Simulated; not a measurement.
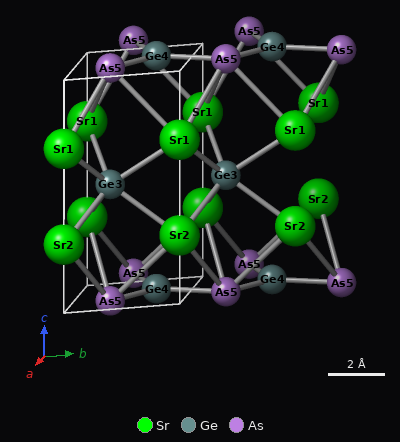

**Figure 1.** The starting structure (ball-and-stick view of the cell of the calculation, repeated 1 × 2 × 1, seen slightly off an axis; bonded neighbours outside the cell are drawn too; atoms are numbered from 1 in the order of the input).

# Geometry relaxation, with input and output: Sr₂Ge₂As (part 1 of 2)

- system: Sr₂Ge₂As (5 atoms in the cell)
- method: DFT PBE, scalar-relativistic, plane waves, PAW, no spin polarisation

The structure was made by a generator, so it may or may not be a known phase. Figures and captions count atoms from 1; the log counts them from 0 in places.

Input file
```yaml
crystal:
  lattice:
    - [4.38076364, 0.0, 0.0]
    - [-2.19038182, 3.7938526, 0.0]
    - [0.0, 0.0, 8.56647161]
  atoms:
    - { symbol: Sr, position: [0.0, 0.0, 0.70553398] }
    - { symbol: Sr, position: [0.0, 0.0, 0.29446602] }
    - { symbol: Ge, position: [0.66666667, 0.33333333, 0.5] }
    - { symbol: Ge, position: [0.33333333, 0.66666667, 0.0] }
    - { symbol: As, position: [0.66666667, 0.33333333, 0.0] }
basis:
  ecutwfc: 420
kpoints:
  mp_grid: { grid: [6, 6, 2] }
hamiltonian:
  xc: pbe
scf:
  occupations: { method: gaussian, width: 0.1 }
  lower_state_search: "off"
output:
  forces: true
  stress: true
  eigenvalues: true
relax:
  adjacent_minimum: "off"
  f_tol: 0.04
  max_steps: 70
  cell: { stress_tol: 0.4 }
```

Launched with:
```bash
dft run input.yaml --threads 1 --pin off --max-ram 2560MiB --backend cpu --events-out ev --progress --plain --runs-dir out
```

Log
```
Engine: dft, x86_64-unknown-linux-gnu
Pseudopotentials: kind: paw
Pseudopotential: Sr, paw, valence charge 10, recommended cutoff 420 eV (normal), Sr.paw
Pseudopotential: Ge, paw, valence charge 14, recommended cutoff 420 eV (normal), Ge.paw
Pseudopotential: As, paw, valence charge 15, recommended cutoff 420 eV (normal), As.paw
Functional definition: PBE
  parameter kappa = 0.804
  parameter beta = 0.06672455060314922
  exchange = pbe_x(kappa = kappa, mu = beta*pi^2/3)
  correlation = pbe_c(beta = beta)
Crystal: 5 atoms, lattice volume = 142.375 Å³
Basis set: ecut = 420 eV, 2795 PW (Γ), exchange–correlation on 60×60×120 points (8 copies of the dense FFT grid, shifted against one another)
Bands: 38, of which v1, the nominal top of the filled ones, is band 32 counted from 1 (31 counted from 0)
Symmetry: 12 space group operations
Space group: P-6m2 (ITA 187), of the structure as read, at distance tolerance 5.2e-5 Å
k-points: 14 of 72 (time reversal used)
Non-local potential: Sr, projectors of the file, l = 0: 3, l = 1: 2, l = 2: 2
Non-local potential: Ge, projectors of the file, l = 0: 2, l = 1: 2, l = 2: 3, l = 3: 1
Non-local potential: As, projectors of the file, l = 0: 2, l = 1: 2, l = 2: 3, l = 3: 1
PAW form: soft (Blöchl's): semilocal exchange-correlation on the pseudo side does not see the compensation charge
PAW one-centre angular grid: Sr, 110 points (default); XC on 64 Gauss nodes
PAW one-centre angular grid: Ge, 590 points (default); XC on 64 Gauss nodes
PAW one-centre angular grid: As, 590 points (default); XC on 64 Gauss nodes
Initial density: superposition of atomic densities (neutral atoms: chi_scale 0, normalization atom), corrected by the library's trained network
Initial wavefunctions: pseudopotential atomic-orbital guess
Functional: x = pbe(κ = 0.804, μ = 0.2195149727645171), c = pbe(β = 0.06672455060314922)
SCF iter   1: F=—  HF=-20535.825513 eV  |F-HF|=—  |Δ(HF+E_count)|=         —  Δρ=3.14e-3  dr2=9.14e-2  ethr=1.77e-3  ⟨swp⟩=9.1  Hψ=2522  notcnv=0
preconditioner: auto → Kerker (q_TF=auto, 2.382 Å⁻¹)  [metal: Δε(μ)=0.036 eV  Ē_g=6.783 eV  σ=0.100 eV  W_gap=0.20  n_scr=36 (ndim 8)  ℏωp=12.8 eV  f_vac=0.000  D(μ)=5.81/eV (n_scr^D=36)]
SCF iter   2: F=—  HF=-20535.822048 eV  |F-HF|=—  |Δ(HF+E_count)|=   3.47e-3  Δρ=1.57e-3  dr2=6.31e-3  ethr=1.45e-4  ⟨swp⟩=1.1  Hψ=647  notcnv=0  defer=1
SCF iter   3: F=—  HF=-20535.821788 eV  |F-HF|=—  |Δ(HF+E_count)|=   2.60e-4  Δρ=9.11e-4  dr2=3.61e-3  ethr=1.00e-5  ⟨swp⟩=2.1  Hψ=751  notcnv=0  defer=1
SCF iter   4: F=—  HF=-20535.821586 eV  |F-HF|=—  |Δ(HF+E_count)|=   2.02e-4  Δρ=3.38e-4  dr2=3.20e-4  ethr=5.72e-6  ⟨swp⟩=2.1  Hψ=775  notcnv=0  defer=1
SCF iter   5: F=—  HF=-20535.821560 eV  |F-HF|=—  |Δ(HF+E_count)|=   2.59e-5  Δρ=1.68e-4  dr2=7.87e-5  ethr=5.08e-7  ⟨swp⟩=2.0  Hψ=952  notcnv=0  defer=1
SCF iter   6: F=—  HF=-20535.821562 eV  |F-HF|=—  |Δ(HF+E_count)|=   2.47e-6  Δρ=5.30e-5  dr2=5.05e-6  ethr=1.25e-7  ⟨swp⟩=2.0  Hψ=935  notcnv=0  defer=1
SCF iter   7: F=—  HF=-20535.821560 eV  |F-HF|=—  |Δ(HF+E_count)|=   2.23e-6  Δρ=2.02e-5  dr2=8.49e-7  ethr=8.02e-9  ⟨swp⟩=2.0  Hψ=955  notcnv=0  defer=1
SCF iter   8: F=-20535.821560 eV  HF=-20535.821560 eV  |F-HF|=2.28e-8  |Δ(HF+E_count)|=   3.05e-7  Δρ=6.79e-6  dr2=9.50e-8  ethr=1.59e-10  ⟨swp⟩=9.1  Hψ=2863  notcnv=0
SCF 1 converged in 8 iterations: F = -20535.821560 eV  dr2 = 9.50e-8
  greatest PAW one-centre occupation: 0.999 electrons in one spin orbital (limit 2), on the As atom at site 4 (counted from 0), in its partial waves of l = 2
relax step   1: F+E_penalty+E_count = -20535.82156036 eV  Δ(F+E_penalty+E_count) = +0.000e0 eV  max|allowed force component| = 1.335e0 eV/Å  Δτ_max = 0.0000 Å  P = +3.722 GPa  Ω = 142.375 Å³  (8 SCF iters, dr2 threshold 1.00e-7 eV, accepted)
Crystal: 5 atoms, lattice volume = 150.126 Å³
Basis set: ecut = 420 eV, 2963 PW (Γ), exchange–correlation on 60×60×120 points (8 copies of the dense FFT grid, shifted against one another)
Initial density: handed on by an earlier stage of this run
Initial wavefunctions: those handed on with the density
SCF iter   1: F=—  HF=-20537.035839 eV  |F-HF|=—  |Δ(HF+E_count)|=         —  Δρ=2.08e-2  dr2=7.40e0  ethr=3.10e-3  ⟨swp⟩=9.3  Hψ=2379  notcnv=0
preconditioner: auto → Kerker (q_TF=auto, 2.361 Å⁻¹)  [metal: Δε(μ)=0.066 eV  Ē_g=5.803 eV  σ=0.100 eV  W_gap=0.34  n_scr=36 (ndim 8)  ℏωp=11.7 eV  f_vac=0.004  D(μ)=5.55/eV (n_scr^D=36)]
SCF iter   2: F=—  HF=-20536.513713 eV  |F-HF|=—  |Δ(HF+E_count)|=   5.22e-1  Δρ=1.06e-2  dr2=2.26e0  ethr=3.10e-3  ⟨swp⟩=2.9  Hψ=697  notcnv=0  defer=17
SCF iter   3: F=—  HF=-20536.285403 eV  |F-HF|=—  |Δ(HF+E_count)|=   2.28e-1  Δρ=4.46e-3  dr2=1.45e-1  ethr=3.10e-3  ⟨swp⟩=3.0  Hψ=637  notcnv=0  defer=17
SCF iter   4: F=—  HF=-20536.261864 eV  |F-HF|=—  |Δ(HF+E_count)|=   2.35e-2  Δρ=2.91e-3  dr2=4.42e-2  ethr=2.30e-4  ⟨swp⟩=2.5  Hψ=1096  notcnv=0  defer=17
SCF iter   5: F=—  HF=-20536.250755 eV  |F-HF|=—  |Δ(HF+E_count)|=   1.11e-2  Δρ=1.30e-3  dr2=2.17e-3  ethr=7.02e-5  ⟨swp⟩=2.1  Hψ=854  notcnv=0  defer=17
SCF iter   6: F=—  HF=-20536.250667 eV  |F-HF|=—  |Δ(HF+E_count)|=   8.83e-5  Δρ=5.55e-4  dr2=7.21e-4  ethr=3.44e-6  ⟨swp⟩=2.0  Hψ=958  notcnv=0  defer=17
SCF iter   7: F=—  HF=-20536.250808 eV  |F-HF|=—  |Δ(HF+E_count)|=   1.42e-4  Δρ=3.00e-4  dr2=2.39e-4  ethr=1.14e-6  ⟨swp⟩=2.0  Hψ=947  notcnv=0  defer=17
SCF iter   8: F=—  HF=-20536.250712 eV  |F-HF|=—  |Δ(HF+E_count)|=   9.67e-5  Δρ=9.64e-5  dr2=3.02e-5  ethr=3.80e-7  ⟨swp⟩=2.1  Hψ=963  notcnv=0  defer=16
SCF iter   9: F=—  HF=-20536.250719 eV  |F-HF|=—  |Δ(HF+E_count)|=   6.99e-6  Δρ=3.05e-5  dr2=3.03e-6  ethr=4.79e-8  ⟨swp⟩=2.0  Hψ=605  notcnv=0  defer=16
SCF iter  10: F=-20536.250719 eV  HF=-20536.250719 eV  |F-HF|=4.20e-7  |Δ(HF+E_count)|=   6.81e-7  Δρ=1.35e-5  dr2=3.21e-7  ethr=7.94e-10  ⟨swp⟩=13.6  Hψ=2739  notcnv=0
SCF 2 converged in 10 iterations: F = -20536.250719 eV  dr2 = 3.21e-7
relax step   2: F+E_penalty+E_count = -20536.25071903 eV  Δ(F+E_penalty+E_count) = -4.292e-1 eV  max|allowed force component| = 3.794e-1 eV/Å  Δτ_max = 0.1950 Å  P = +0.749 GPa  Ω = 150.126 Å³  energy of the carried Pulay correction = -5.863e-4 eV  (10 SCF iters, dr2 threshold 5.00e-7 eV, accepted)
Crystal: 5 atoms, lattice volume = 152.125 Å³
Basis set: ecut = 420 eV, 2987 PW (Γ), exchange–correlation on 60×60×120 points (8 copies of the dense FFT grid, shifted against one another)
iter 1 solved again at ethr=1.17e-3 eV; its pass at ethr=3.10e-3 eV (dr2=7.40e-1 eV) is discarded
SCF iter   1: F=—  HF=-20536.365754 eV  |F-HF|=—  |Δ(HF+E_count)|=         —  Δρ=6.76e-3  dr2=7.19e-1  ethr=1.17e-3  ⟨swp⟩=1.1  Hψ=2882  notcnv=0
preconditioner: auto → Kerker (q_TF=auto, 2.355 Å⁻¹)  [metal: Δε(μ)=0.051 eV  Ē_g=6.653 eV  σ=0.100 eV  W_gap=0.27  n_scr=36 (ndim 8)  ℏωp=12.4 eV  f_vac=0.001  D(μ)=5.89/eV (n_scr^D=36)]
SCF iter   2: F=—  HF=-20536.313335 eV  |F-HF|=—  |Δ(HF+E_count)|=   5.24e-2  Δρ=3.29e-3  dr2=2.04e-1  ethr=1.14e-3  ⟨swp⟩=1.0  Hψ=532  notcnv=0
SCF iter   3: F=—  HF=-20536.292323 eV  |F-HF|=—  |Δ(HF+E_count)|=   2.10e-2  Δρ=1.36e-3  dr2=1.64e-2  ethr=3.24e-4  ⟨swp⟩=1.9  Hψ=662  notcnv=0  defer=8
SCF iter   4: F=—  HF=-20536.289942 eV  |F-HF|=—  |Δ(HF+E_count)|=   2.38e-3  Δρ=8.24e-4  dr2=3.64e-3  ethr=2.60e-5  ⟨swp⟩=2.0  Hψ=917  notcnv=0  defer=8
SCF iter   5: F=—  HF=-20536.288985 eV  |F-HF|=—  |Δ(HF+E_count)|=   9.57e-4  Δρ=2.90e-4  dr2=2.25e-4  ethr=5.78e-6  ⟨swp⟩=2.9  Hψ=925  notcnv=0  defer=8
SCF iter   6: F=—  HF=-20536.288967 eV  |F-HF|=—  |Δ(HF+E_count)|=   1.82e-5  Δρ=1.35e-4  dr2=6.10e-5  ethr=3.58e-7  ⟨swp⟩=2.4  Hψ=834  notcnv=0  defer=11
SCF iter   7: F=—  HF=-20536.288977 eV  |F-HF|=—  |Δ(HF+E_count)|=   1.02e-5  Δρ=7.08e-5  dr2=1.19e-5  ethr=9.68e-8  ⟨swp⟩=2.0  Hψ=950  notcnv=0  defer=12
SCF iter   8: F=—  HF=-20536.288972 eV  |F-HF|=—  |Δ(HF+E_count)|=   5.80e-6  Δρ=3.09e-5  dr2=2.61e-6  ethr=1.89e-8  ⟨swp⟩=2.0  Hψ=944  notcnv=0  defer=12
SCF iter   9: F=-20536.288972 eV  HF=-20536.288972 eV  |F-HF|=3.44e-8  |Δ(HF+E_count)|=   7.81e-7  Δρ=8.17e-6  dr2=2.06e-7  ethr=7.94e-10  ⟨swp⟩=9.6  Hψ=2849  notcnv=0
SCF 3 converged in 9 iterations: F = -20536.288972 eV  dr2 = 2.06e-7
relax step   3: F+E_penalty+E_count = -20536.28897247 eV  Δ(F+E_penalty+E_count) = -3.825e-2 eV  max|allowed force component| = 2.332e-2 eV/Å  Δτ_max = 0.0800 Å  P = +0.162 GPa  Ω = 152.125 Å³  energy of the carried Pulay correction = -7.326e-4 eV  (9 SCF iters, dr2 threshold 5.00e-7 eV, accepted)
Initial wavefunctions: pseudopotential atomic-orbital guess (no wavefunctions were taken with the density)
iter 1 solved again at ethr=8.09e-7 eV; its pass at ethr=3.10e-3 eV (dr2=5.09e-4 eV) is discarded
SCF iter   1: F=—  HF=-20536.271390 eV  |F-HF|=—  |Δ(HF+E_count)|=         —  Δρ=8.91e-4  dr2=5.24e-5  ethr=8.09e-7  ⟨swp⟩=3.1  Hψ=3896  notcnv=0
preconditioner: auto → Resta (q_TF=auto, 2.355 Å⁻¹)  ε∞=4.5  [insulator: Δε(μ)=0.098 eV  Ē_g=6.657 eV  σ=0.100 eV  W_gap=0.51  n_scr=36 (ndim 8)  ℏωp=12.4 eV  f_vac=0.000  D(μ)=4.24/eV (n_scr^D=36)  ε∞_Penn≈4.5]
SCF iter   2: F=—  HF=-20536.285440 eV  |F-HF|=—  |Δ(HF+E_count)|=   1.41e-2  Δρ=4.49e-4  dr2=7.42e-6  ethr=8.31e-8  ⟨swp⟩=2.9  Hψ=761  notcnv=0
SCF iter   3: F=—  HF=-20536.289392 eV  |F-HF|=—  |Δ(HF+E_count)|=   3.95e-3  Δρ=1.48e-4  dr2=2.03e-6  ethr=1.18e-8  ⟨swp⟩=2.1  Hψ=674  notcnv=0
SCF iter   4: F=—  HF=-20536.289822 eV  |F-HF|=—  |Δ(HF+E_count)|=   4.30e-4  Δρ=3.50e-5  dr2=2.35e-6  ethr=3.22e-9  ⟨swp⟩=2.0  Hψ=874  notcnv=0
SCF iter   5: F=—  HF=-20536.289841 eV  |F-HF|=—  |Δ(HF+E_count)|=   1.94e-5  Δρ=7.18e-6  dr2=1.10e-7  ethr=3.22e-9  ⟨swp⟩=1.9  Hψ=608  notcnv=0
SCF iter   6: F=—  HF=-20536.289842 eV  |F-HF|=—  |Δ(HF+E_count)|=   5.50e-7  Δρ=1.78e-6  dr2=1.17e-8  ethr=1.75e-10  ⟨swp⟩=2.1  Hψ=707  notcnv=0
SCF iter   7: F=-20536.289842 eV  HF=-20536.289842 eV  |F-HF|=1.31e-10  |Δ(HF+E_count)|=   4.55e-9  Δρ=7.63e-7  dr2=1.64e-9  ethr=5.08e-12  ⟨swp⟩=6.7  Hψ=2309  notcnv=0
SCF 4 converged in 7 iterations: F = -20536.289842 eV  dr2 = 1.64e-9
relax step   4: F+E_penalty+E_count = -20536.28984179 eV  Δ(F+E_penalty+E_count) = -8.693e-4 eV  max|allowed force component| = 2.349e-2 eV/Å  Δτ_max = 0.0000 Å  P = +0.167 GPa  Ω = 152.125 Å³  stress off target by 1.96e-1 GPa  SCF on the basis re-selected at this cell (its energy is not comparable with the rows above)  (7 SCF iters)
```

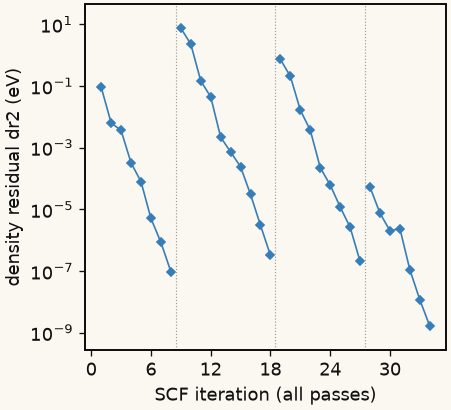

**Figure 2.** Convergence of the self-consistent field: density residual dr2 against the SCF iteration. The dotted lines part the SCF passes of the relaxation: geometry steps, rejected trials and re-solves on a re-selected basis. The passes take 8, 10, 9 and 7 iterations.

Timing: the PBE cell relaxation behind this (5 atoms in its input) needed 50 s of wall time on one thread of Intel Xeon Platinum 8259CL (Skylake/Cascade Lake), with a peak memory of 0.46 GiB. The host was shared with other jobs. The program was a development build.
